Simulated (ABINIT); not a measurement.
**A GW chain in ABINIT: TlBiSe2 (R-3m)**

Wanted: ground state, empty states, screening and self-energy for TlBiSe2 (R-3m).

Main program and level: ABINIT 10.8.3; PBEsol and many-body steps on it, plane waves.

## 1. The starting structure

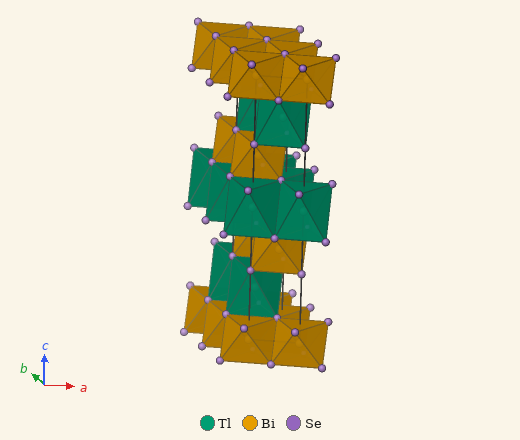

The cell as given, slightly off an axis (thallium teal, bismuth orange, selenium purple). 1×2×1 cells are drawn. This picture shows the conventional cell, with its axes. Some periodic images of atoms are drawn too.

The cell and positions are those that the Materials Project relaxed with its own functionals (PBE, PBE+U or r2SCAN), kept fixed. Spin-orbit coupling is left out unless a step names it.

## 2. Ground state

This step: ABINIT 10.8.3; DFT, PBEsol, plane waves, norm-conserving pseudopotentials.

The ground-state density comes first.

run.abi

```
acell 3*1.0 Angstrom
rprim 
  2.141164201300 1.236201728000 7.584980690000
  -2.141164201300 1.236201728000 7.584980690000
  0.000000000000 -2.472403456000 7.584980690000
ntypat 3
znucl 81 83 34
natom 4
typat 1 2 3 3
xred 
  0.500000000000 0.500000000000 0.500000000000
  0.000000000000 0.000000000000 0.000000000000
  0.738803630000 0.738803630000 0.738803630000
  0.261196370000 0.261196370000 0.261196370000
pp_dirpath "pseudos"
pseudos "Tl.upf, Bi.upf, Se.upf"
ecut 48
ngkpt 4 4 4
nshiftk 1
shiftk 0 0 0
kptopt 1
chksymbreak 0
nband 52
occopt 1
tolvrs 1e-08
nstep 60
prtwf 0
optforces 0
optstress 0
indata_prefix "in"
outdata_prefix "out"
tmpdata_prefix "tmp"
```

On the command line:

```bash
OMP_NUM_THREADS=1 mpirun -n 8 abinit run.abi > log
```

Numbers of over 12 decimals in the logs are rounded to 6 here.

What it wrote:

```text
.Version 10.8.3 of ABINIT. v10.8.2 released Aug 2026.

 Symmetries : space group R-3 m (#166); Bravais hR (rhombohedral)
================================================================================
 Values of the parameters that define the memory need of the present run
     intxc =       0    ionmov =       0      iscf =       7    lmnmax =       6
     lnmax =       6     mgfft =      96  mpssoang =       3    mqgrid =    3001
     natom =       4  nloc_mem =       1    nspden =       1   nspinor =       1
    nsppol =       1      nsym =      12    n1xccc =    2501    ntypat =       3
    occopt =       1   xclevel =       2
-    mband =          52        mffmem =           1         mkmem =           2
       mpw =       12936          nfft =      884736          nkpt =          13
================================================================================
  Rough estimation (10% accuracy) of disk space for files :
================================================================================

--------------------------------------------------------------------------------
------------- Echo of variables that govern the present computation ------------
--------------------------------------------------------------------------------
 -outvars: echo values of preprocessed input variables --------
            acell      1.8897261259E+00  1.8897261259E+00  1.8897261259E+00 Bohr

      chksymbreak           0
             ecut      4.80000000E+01 Hartree
-          fftalg         312

              ixc     -116133
              kpt      0.00000000E+00  0.00000000E+00  0.00000000E+00
                       2.50000000E-01  0.00000000E+00  0.00000000E+00
                       5.00000000E-01  0.00000000E+00  0.00000000E+00
                       2.50000000E-01  2.50000000E-01  0.00000000E+00
                       5.00000000E-01  2.50000000E-01  0.00000000E+00
                      -2.50000000E-01  2.50000000E-01  0.00000000E+00
                       5.00000000E-01  5.00000000E-01  0.00000000E+00
                       2.50000000E-01  2.50000000E-01  2.50000000E-01
                       5.00000000E-01  2.50000000E-01  2.50000000E-01
                      -2.50000000E-01  2.50000000E-01  2.50000000E-01
                       5.00000000E-01  5.00000000E-01  2.50000000E-01
[...]
kptrlatt        4    0    0      0    4    0      0    0    4
          kptrlen      3.23697114E+01
P           mkmem           2
            natom           4
            nband          52
            ngfft          96      96      96
             nkpt          13
            nstep          60
             nsym          12
           ntypat           3
              occ      2.000000  2.000000  2.000000  2.000000  2.000000  2.000000
                       2.000000  2.000000  2.000000  2.000000  2.000000  2.000000
                       2.000000  2.000000  2.000000  2.000000  2.000000  2.000000
                       2.000000  2.000000  2.000000  2.000000  2.000000  2.000000
                       2.000000  2.000000  2.000000  2.000000  2.000000  2.000000
                       2.000000  2.000000  2.000000  2.000000  2.000000  2.000000
                       2.000000  2.000000  2.000000  2.000000  2.000000  2.000000
                       2.000000  2.000000  2.000000  2.000000  0.000000  0.000000
                       0.000000  0.000000  0.000000  0.000000
        optforces           0
        optstress           0
            prtwf           0
            rprim      2.1411642013E+00  1.2362017280E+00  7.5849806900E+00
[...]
spgroup         166

           tolvrs      1.00000000E-08

             xred      5.0000000000E-01  5.0000000000E-01  5.0000000000E-01
[...]
znucl       81.00000   83.00000   34.00000

================================================================================

 chkinp: Checking input parameters for consistency.

================================================================================
== DATASET  1 ==================================================================
-   mpi_nproc: 8, omp_nthreads: 1 (-1 if OMP is not activated)
-    --> not optimal distribution: autoparal keyword recommended in input file <--

--- !DatasetInfo
iteration_state: {dtset: 1, }
dimensions: {natom: 4, nkpt: 13, mband: 52, nsppol: 1, nspinor: 1, nspden: 1, mpw: 12936, }
cutoff_energies: {ecut:  48.0, pawecutdg:  -1.0, }
electrons: {nelect:   9.20000000E+01, charge:   0.00000000E+00, occopt:   1.00000000E+00, tsmear:   1.00000000E-02, }

 Real(R)+Recip(G) space primitive vectors, cartesian coordinates (Bohr,Bohr^-1):
 R(1)=  4.0462139  2.3360827 14.3335362  G(1)=  0.1235723  0.0713445  0.0232555
 R(2)= -4.0462139  2.3360827 14.3335362  G(2)= -0.1235723  0.0713445  0.0232555
 R(3)=  0.0000000 -4.6721654 14.3335362  G(3)=  0.0000000 -0.1426890  0.0232555
 Unit cell volume ucvol=  8.1290848E+02 bohr^3
 Angles (23,13,12)=  3.11371524E+01  3.11371524E+01  3.11371524E+01 degrees

 getcut: wavevector=  0.0000  0.0000  0.0000  ngfft=  96  96  96
         ecut(hartree)=     48.000   => boxcut(ratio)=   2.04178

--- Pseudopotential description ------------------------------------------------
- Tl Generated using ONCVPSP code by D. R. Hamann
- 81.00000  21.00000  180301                  znucl, zion, pspdat
12 -116133 2 -1 2008                          pspcod,pspxc,lmax,lloc,mmax
     nproj     2     2     2
  pspatm : epsatm=   25.94155489
         --- l  ekb(1:nproj) -->
[...]
pspatm: atomic psp has been read  and splines computed

- Bi Generated using ONCVPSP code by D. R. Hamann
- 83.00000  23.00000  180301                  znucl, zion, pspdat
12 -116133 2 -1 1472                          pspcod,pspxc,lmax,lloc,mmax
     nproj     2     2     2
  pspatm : epsatm=   28.42398882
         --- l  ekb(1:nproj) -->
[...]
pspatm: atomic psp has been read  and splines computed

- Se Generated using ONCVPSP code by D. R. Hamann
- 34.00000  24.00000  180301                  znucl, zion, pspdat
12 -116133 2 -1 1198                          pspcod,pspxc,lmax,lloc,mmax
     nproj     2     2     2
  pspatm : epsatm=   25.27915816
         --- l  ekb(1:nproj) -->
[...]
pspatm: atomic psp has been read  and splines computed

   9.65299512E+03                                ecore*ucvol(ha*bohr**3)
--------------------------------------------------------------------------------

_setup2: Arith. and geom. avg. npw (full set) are   12910.203   12910.193

================================================================================

--- !BeginCycle
iteration_state: {dtset: 1, }
solver: {iscf: 7, nstep: 60, nline: 4, wfoptalg: 0, }
tolerances: {tolvrs: 1.00E-08, }

     iter   Etot(hartree)      deltaE(h)  residm     vres2
 ETOT  1  -1093.9856572852    -1.094E+03 1.085E+00 2.178E+03
 ETOT  2  -1099.6363315454    -5.651E+00 1.778E-02 4.489E+03
 ETOT  3  -1099.7293998963    -9.307E-02 2.774E-03 8.233E+02
 ETOT  4  -1099.7437874824    -1.439E-02 9.451E-04 1.709E+02
 ETOT  5  -1099.7474604884    -3.673E-03 1.057E-03 9.620E+00
 ETOT  6  -1099.7476466406    -1.862E-04 2.021E-04 3.084E-01
 ETOT  7  -1099.7476523871    -5.746E-06 1.795E-04 3.315E-02
 ETOT  8  -1099.7476531204    -7.333E-07 7.978E-05 2.023E-03
 ETOT  9  -1099.7476531459    -2.553E-08 7.620E-04 3.129E-04
 ETOT 10  -1099.7476531520    -6.046E-09 6.617E-04 3.312E-07
 ETOT 11  -1099.7476531521    -9.823E-11 3.140E-03 4.205E-08
 ETOT 12  -1099.7476531520     8.890E-11 3.349E-04 2.398E-09

 At SCF step   12       vres2   =  2.40E-09 < tolvrs=  1.00E-08 =>converged.

--- !ResultsGS
iteration_state: {dtset: 1, }
comment   : Summary of ground state results
lattice_vectors:
- [  4.0462139,   2.3360827,  14.3335362, ]
- [ -4.0462139,   2.3360827,  14.3335362, ]
- [  0.0000000,  -4.6721654,  14.3335362, ]
lattice_lengths: [  15.07579,   15.07579,   15.07579, ]
lattice_angles: [ 31.137,  31.137,  31.137, ] # degrees, (23, 13, 12)
lattice_volume:   8.1290848E+02
convergence: {deltae:  8.890E-11, res2:  2.398E-09, residm:  3.349E-04, diffor:  0.000E+00, }
etotal    :  -1.09974765E+03
entropy   :   0.00000000E+00
fermie    :   2.30618568E-01
cartesian_stress_tensor: null
pressure_GPa: null
xred      :
- [  5.0000E-01,   5.0000E-01,   5.0000E-01, Tl]
- [  0.0000E+00,   0.0000E+00,   0.0000E+00, Bi]
- [  7.3880E-01,   7.3880E-01,   7.3880E-01, Se]
- [  2.6120E-01,   2.6120E-01,   2.6120E-01, Se]
cartesian_forces: null
force_length_stats: {min: null, max: null, mean: null, }

 Integrated electronic density in atomic spheres:
 ------------------------------------------------
 Atom  Sphere_radius  Integrated_density
[...]
4        2.00000         21.19094923
================================================================================

 ----iterations are completed or convergence reached----

 Mean square residual over all n,k,spin=   51.207E-08; max=  33.489E-05
 reduced coordinates (array xred) for    4 atoms
       0.500000000000      0.500000000000      0.500000000000
       0.000000000000      0.000000000000      0.000000000000
       0.738803630000      0.738803630000      0.738803630000
       0.261196370000      0.261196370000      0.261196370000
 rms dE/dt=  0.0000E+00; max dE/dt=  0.0000E+00; dE/dt below (all hartree)
    1       0.000000000000      0.000000000000      0.000000000000
    2       0.000000000000      0.000000000000      0.000000000000
    3       0.000000000000      0.000000000000      0.000000000000
    4       0.000000000000      0.000000000000      0.000000000000

 cartesian coordinates (angstrom) at end:
    1      0.000000     0.000000    11.377471
    2      0.000000     0.000000     0.000000
    3      0.000000    -0.000000    16.811434
    4     -0.000000     0.000000     5.943508
 length scales=  1.889726125908  1.889726125908  1.889726125908 bohr
              =  1.000000000000  1.000000000000  1.000000000000 angstroms
 prteigrs : about to open file out_EIG
 Fermi (or HOMO) energy (hartree) =   0.23062   Average Vxc (hartree)=  -0.36725
 Eigenvalues (hartree) for nkpt=  13  k points:
 kpt#   1, nband= 52, wtk=  0.01563, kpt=  0.0000  0.0000  0.0000 (reduced coord)
  -7.38285   -7.38285   -5.41740   -5.16567   -5.16567   -5.16553   -5.16553   -5.16552
  -5.16552   -4.40953   -3.13997   -3.13997   -3.13994   -2.39047   -2.39047   -2.38960
  -1.50455   -1.50455   -1.50455   -1.50455   -1.50454   -1.50454   -1.50438   -1.50438
  -1.50438   -1.50438   -0.61449   -0.61449   -0.61427   -0.61395   -0.61395   -0.28058
  -0.22570   -0.16598   -0.16598   -0.16464   -0.16347   -0.16347   -0.11270    0.02639
   0.15851    0.16030    0.16030    0.18375    0.18375    0.23062    0.23582    0.29115
   0.29115    0.41479    0.43501    0.43501
 prteigrs : prtvol=0 or 1, do not print more k-points.

--- !EnergyTerms
iteration_state     : {dtset: 1, }
comment             : Components of total free energy in Hartree
kinetic             :  4.10162413950972E+02
hartree             :  4.12265557860309E+02
xc                  : -1.27236864729727E+02
Ewald energy        : -5.04152698537031E+02
psp_core            :  1.18746395284975E+01
local_psp           : -1.15796547266804E+03
non_local_psp       : -1.44695228556947E+02
total_energy        : -1.09974765315197E+03
total_energy_eV     : -2.99256581630294E+04
band_energy         : -1.81632056566603E+02

== END DATASET(S) ==============================================================
================================================================================

 -outvars: echo values of variables after computation  --------
           etotal     -1.0997476532E+03
            nband          52
             nkpt          13
          spgroup         166
 [... the other variables as echoed above ...]

 Calculation completed.
```

Run time: 2.2 min. Hardware: 8 MPI ranks of Arm Neoverse V2, shared host; peak memory 2.4 GiB; 17 min of CPU time.

This step gave:

```yaml
total_energy: -29925.6582 eV
gap: 0.1415 eV
k_of_the_valence_top: 0, 0, 0
k_of_the_conduction_bottom: 0, 0, 0
least_direct_gap: 0.1415 eV
```

The gap is direct, at Γ.

(Part 1 of 3 ends here.)

[Paths, hosts, dates, memory and timing lines, banners, echoed tables and standing remarks are left out of the program output.]

[Logs are printed without paths, hosts, clocks, repeated set-up lines and the standing remarks that a program may print on its own settings, such as how far it seeks lower states.]

[Runs of the session that timed out or met a known fault of the program may be left out.]

[Hosts, paths, dates, database ids (printed as entryN), source tags and the programs' standing remarks are cut or masked in the printed files.]

[G0W0 gaps are taken among the corrected bands and points alone; a level outside them can change the order at an edge.]

[Where the unnamed code stands beside ABINIT at settings called matched, ABINIT's density can come from a denser mesh and the files from another edition; pairs whose starting gaps differed by over 0.03 eV were left out, so agreement reads better than it is.]
